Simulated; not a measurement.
# BGeH (singlet): a spread of methods, bases and active spaces at distance B2–H3 = 1.321 Å

Aim: run BGeH (singlet) at one geometry under a spread of methods, basis sets, frozen cores, active spaces and options, and see what each costs and gives.

The runs use an electronic-structure code, Gaussian basis; the settings change from run to run.

### Step 1. The geometry

The geometry derives from a PBE0/def2-TZVP stationary point (not a proven minimum). One bond is set to the value named and the two fragments are kept rigid. No spin-orbit coupling is included. The filled d shell of Ge may be among the frozen orbitals whatever the setting's name suggests; the logs give the count.

3 atoms, charge 0, spin multiplicity 1.

Atoms are counted from 1 here; the program's logs count them from 0.

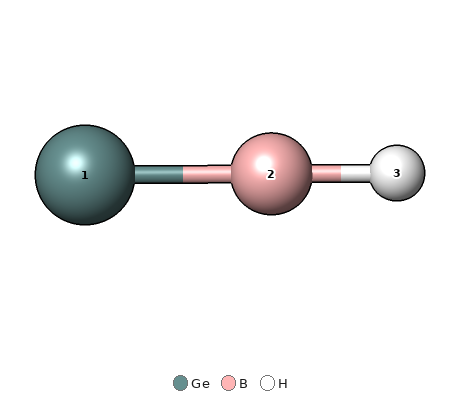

The structure; germanium teal, boron pink, hydrogen white; atoms are numbered from 1 in the order of the file.

### Step 2. CASSCF(2,3)/cc-pVDZ

in.yaml

```yaml
crystal:
  periodic: [false, false, false]
  atoms:
    - {symbol: Ge, position_ang: [0.000000, 0.000000, 1.748873]}
    - {symbol: B, position_ang: [0.000000, 0.000000, -0.213937]}
    - {symbol: H, position_ang: [0.000000, 0.000000, -1.534937]}
basis:
  gaussian: {orbitals: cc-pVDZ}
correlation: {active_space: {window: {electrons: 2, orbitals: 3}}}
```

On the command line:

```bash
dft run in.yaml --threads 1 --pin off --events-out ev --progress --plain --max-ram 2393MiB
```

The program printed:

```text
Functional definition: HF
  name "HF"
  cite "Fock, Z. Phys. 61, 126 (1930) doi:10.1007/BF01340294"
  parent pbe
  exchange = exact_x
  correlation = 0
506 factors; integrals over basis functions are off by at most 9.9e-4 eV
mean field evaluation 1: about -57156.0236 eV, gradient 8.7e0 eV
mean field evaluation 2: about -57156.0340 eV, gradient 8.7e0 eV
mean field evaluation 4: about -57156.5985 eV, gradient 6.7e-1 eV
mean field evaluation 8: about -57156.6035 eV, gradient 1.8e-3 eV
mean field evaluation 16: about -57156.6035 eV, gradient 3.1e-3 eV
mean field -57156.60346869 eV, -2100.4664353371 hartree, gradient 9.0e-6 eV, S^2 0.000000; 3 other end points of the search recorded, 0 dependent functions left out
reference -57156.60346869 eV, -2100.4664353371 hartree; 19, 19 occupied and 27, 27 virtual orbitals, 506 factors
state -57157.32814240 eV, -2100.4930666046 hartree
1 active orbitals were swapped for others, from the solution at -57157.25909768 eV, -2100.4905292581 hartree to that at -57157.32814240 eV, -2100.4930666046 hartree; typed "places" are swapped only where nearly empty or full, and so, without "given_window_search", are "orbital_numbers", "shells" and a window whose orbitals a file names under [Active]
Total energy: -57157.32814240 eV, -2100.4930666046 hartree
```

Run time: 1.3 s. Hardware: 1 thread of Intel Xeon 6975P-C, shared host.

From the report: 9 determinants; active occupations 1.62, 0.28, 0.09.

### Step 3. CCSD on RHF/def2-SVPD

in.yaml, as its differences from that of step 2:

```diff
@@ -7,3 +7,6 @@
 basis:
-  gaussian: {orbitals: cc-pVDZ}
-correlation: {active_space: {window: {electrons: 2, orbitals: 3}}}
+  gaussian: {orbitals: def2-SVPD}
+magnetization: {spin_polarized: false}
+correlation: {method: ccsd, electrons: valence, diis_vectors: 4}
+scf: {lower_state_search: off}
+output: {forces: true}
```

Launched as before.

The program printed, cut to the lines that bear on the results:

```text
Functional definition: HF
  name "HF"
  cite "Fock, Z. Phys. 61, 126 (1930) doi:10.1007/BF01340294"
  parent pbe
[...]
651 factors; integrals over basis functions are off by at most 6.1e-4 eV
[...]
mean field -57149.67260471 eV, -2100.2117307836 hartree, gradient 8.3e-6 eV, S^2 0.000000; 0 other end points of the search recorded, 0 dependent functions left out; unrestricted orbitals would lower it
10 core orbitals not correlated: weight in the atoms' cores, before any rotation towards them, 1.000 or more for the frozen orbitals, at most 0.000 for the correlated occupied ones
reference -57149.67260471 eV, -2100.2117307836 hartree; 9, 9 occupied and 47, 47 virtual orbitals, 651 factors
second order -7.57241565 eV of doubles, -0.00000000 eV of singles
cycle   1  -7.73574229 eV  change   -1.6e-1 eV  update   9.1e-2
[...]
cycle  18  -8.18893256 eV  change   -1.3e-6 eV  update   2.2e-6
[...]
Total energy: -57157.86153727 eV, -2100.5126685047 hartree
Atom 0 at     0.000000     0.000000     1.748873 Å, force     0.000000    -0.000000     0.274558 eV/Å
Atom 1 at     0.000000     0.000000    -0.213937 Å, force    -0.000000     0.000000    -2.605261 eV/Å
Atom 2 at     0.000000     0.000000    -1.534937 Å, force     0.000000     0.000000     2.330703 eV/Å
Dipole moment:    -0.000000     0.000000    -0.065763 e Å
Checks for a lower state left out: starts, cluster_reference, orbital_swaps, neighbouring_geometries, increment
```

Wall time 2.7 s (1 thread of Intel Xeon 6975P-C, shared host).

From the report: correlation -8.1889 eV; T1 0.013; largest double amplitude 0.14.

### Step 4. CCSD on RHF/aug-cc-pVDZ

in.yaml

```yaml
crystal:
  periodic: [false, false, false]
  atoms:
    - {symbol: Ge, position_ang: [0.000000, 0.000000, 1.748873]}
    - {symbol: B, position_ang: [0.000000, 0.000000, -0.213937]}
    - {symbol: H, position_ang: [0.000000, 0.000000, -1.534937]}
basis:
  gaussian: {orbitals: aug-cc-pVDZ}
magnetization: {spin_polarized: false}
correlation: {method: ccsd, electrons: outside_noble_gas}
scf: {lower_state_search: full}
```

Launched as before.

The program printed, cut to the lines that bear on the results:

```text
Functional definition: HF
  name "HF"
  cite "Fock, Z. Phys. 61, 126 (1930) doi:10.1007/BF01340294"
  parent pbe
[...]
725 factors; integrals over basis functions are off by at most 8.6e-4 eV
[...]
mean field -57156.66523921 eV, -2100.4687053619 hartree, gradient 5.9e-6 eV, S^2 0.000000; 6 other end points of the search recorded, 0 dependent functions left out; unrestricted orbitals would lower it
determinant -57156.66523921 eV, -2100.4687053619 hartree, with singles and doubles -57161.52159003 eV, -2100.6471729628 hartree
determinant -57144.98018732 eV, -2100.0392876252 hartree, with singles and doubles -57149.90431042 eV, -2100.2202458116 hartree
determinant -57156.66523921 eV, -2100.4687053619 hartree, with singles and doubles -57161.51466845 eV, -2100.6469185995 hartree
determinant -57144.98018732 eV, -2100.0392876252 hartree, with singles and doubles -57149.80277401 eV, -2100.2165144172 hartree
15 core orbitals not correlated: weight in the atoms' cores, before any rotation towards them, 1.000 or more for the frozen orbitals, at most 0.000 for the correlated occupied ones
reference -57156.66523921 eV, -2100.4687053619 hartree; 4, 4 occupied and 49, 49 virtual orbitals, 725 factors
second order -3.89609574 eV of doubles, -0.00000000 eV of singles
cycle   1  -4.84994103 eV  change   -5.1e-4 eV  update   3.5e-3
[...]
cycle   9  -4.85232562 eV  change    3.4e-6 eV  update   2.3e-6
Total energy: -57161.51756483 eV, -2100.6470250393 hartree
```

Run time: 2.3 s. Hardware: 1 thread of Intel Xeon 6975P-C, shared host.

From the report: correlation -4.8523 eV; T1 0.019; largest double amplitude 0.11.

### Step 5. CASSCF(8,5)/cc-pVDZ

in.yaml

```yaml
crystal:
  periodic: [false, false, false]
  atoms:
    - {symbol: Ge, position_ang: [0.000000, 0.000000, 1.748873]}
    - {symbol: B, position_ang: [0.000000, 0.000000, -0.213937]}
    - {symbol: H, position_ang: [0.000000, 0.000000, -1.534937]}
basis:
  gaussian: {orbitals: cc-pVDZ}
correlation: {active_space: {window: {electrons: 8, orbitals: 5}}}
output: {forces: true}
```

Same command.

The program printed, cut to the lines that bear on the results:

```text
Functional definition: HF
  name "HF"
  cite "Fock, Z. Phys. 61, 126 (1930) doi:10.1007/BF01340294"
  parent pbe
[...]
506 factors; integrals over basis functions are off by at most 9.9e-4 eV
[...]
mean field -57156.60346869 eV, -2100.4664353371 hartree, gradient 9.0e-6 eV, S^2 0.000000; 3 other end points of the search recorded, 0 dependent functions left out
reference -57156.60346869 eV, -2100.4664353371 hartree; 19, 19 occupied and 27, 27 virtual orbitals, 506 factors
state -57157.26845511 eV, -2100.4908731374 hartree
[...]
Total energy: -57157.26845511 eV, -2100.4908731374 hartree
Atom 0 at     0.000000     0.000000     1.748873 Å, force     0.000000     0.000000     0.503986 eV/Å
Atom 1 at     0.000000     0.000000    -0.213937 Å, force    -0.000001    -0.000000    -3.131368 eV/Å
Atom 2 at     0.000000     0.000000    -1.534937 Å, force     0.000000     0.000000     2.627383 eV/Å
Dipole moment:     0.000000     0.000000    -0.106830 e Å
```

It took 2.8 s on 1 thread of Intel Xeon 6975P-C, shared host.

From the report: 25 determinants; active occupations 2.00, 2.00, 1.99, 1.89, 0.12.

### Step 6. CCSD(T)/cc-pVDZ

in.yaml, as its differences from that of step 5:

```diff
@@ -8,3 +8,5 @@
   gaussian: {orbitals: cc-pVDZ}
-correlation: {active_space: {window: {electrons: 8, orbitals: 5}}}
-output: {forces: true}
+magnetization: {spin_polarized: true, initial_magnetization: 0}
+hamiltonian: {xc: {name: r2SCAN}}
+correlation: {method: ccsd_t, electrons: all}
+scf: {omitted_lower_state_checks: [cluster_reference]}
```

Same command.

The program printed, cut to the lines that bear on the results:

```text
Functional definition: r2SCAN
  name "r2SCAN"
  cite "Furness, Kaplan, Ning, Perdew & Sun, J. Phys. Chem. Lett. 11, 8208 (2020) doi:10.1021/acs.jpclett.0c02405"
  cite "Furness, Kaplan, Ning, Perdew & Sun, J. Phys. Chem. Lett. 11, 9248 (2020) doi:10.1021/acs.jpclett.0c03077"
  parent r2scan
[...]
506 factors; integrals over basis functions are off by at most 9.9e-4 eV
[...]
mean field -57205.76904967 eV, -2102.2732371123 hartree, gradient 4.8e-6 eV, S^2 1.008357; 11 other end points of the search recorded, 0 dependent functions left out
reference -57157.01205926 eV, -2100.4814507634 hartree; 19, 19 occupied and 27, 27 virtual orbitals, 506 factors
second order -4.58765997 eV of doubles, -0.38162377 eV of singles
cycle   1  -5.21816196 eV  change   -2.6e-1 eV  update   7.4e-2
[...]
cycle  11  -5.51077430 eV  change   -7.1e-6 eV  update   2.6e-5
perturbative correction -0.27305803 eV, -0.0100346973 hartree
WARN: the results are in doubt because among natural orbitals full CI differs from the method by +0.495 eV
Total energy: -57162.79589158 eV, -2100.6940026808 hartree
In doubt: among natural orbitals full CI differs from the method by +0.495 eV
Checks for a lower state left out: cluster_reference
```

Run time: 12 s. Hardware: 1 thread of Intel Xeon 6975P-C, shared host.

From the report: ⟨S²⟩ of the determinant 1.008 (pure singlet: 0.00); correlation -5.7838 eV; T1 0.010; largest double amplitude 0.13. The determinant is far from a pure spin state, so its energy mixes those of several spin states (harmless only where they are near-degenerate, as at dissociation). The orbitals are Kohn-Sham ones, so correlation energy and T1 don't compare with those on Hartree-Fock orbitals. The program marks this result as in doubt; its last lines say why.

### Step 7. The runs in one table

 † marks a result that the program doubts.

```
                                 level         correlated  functions  energy (eV)   time
                   CASSCF(2,3)/cc-pVDZ                            46  -57157.3281  1.3 s
                 CCSD on RHF/def2-SVPD            valence         66  -57157.8615  2.7 s
               CCSD on RHF/aug-cc-pVDZ  outside noble gas         68  -57161.5176  2.3 s
                   CASSCF(8,5)/cc-pVDZ                            46  -57157.2685  2.8 s
CCSD(T)/cc-pVDZ (on r2SCAN orbitals) †                all         46  -57162.7959   12 s
```

### Step 8. What came out

| quantity | value |
| --- | --- |
| runs | 5 |
| quickest | CASSCF(2,3)/cc-pVDZ, 1.3 s |
| slowest | CCSD(T)/cc-pVDZ (on r2SCAN orbitals) †, 12 s |

What this shows: Total energies in different bases, with other cores or another treatment of relativity can't be set against each other. CCSD(T)/cc-pVDZ (on r2SCAN orbitals) † took 9 times as long as CASSCF(2,3)/cc-pVDZ; the jobs differ in more than the method.
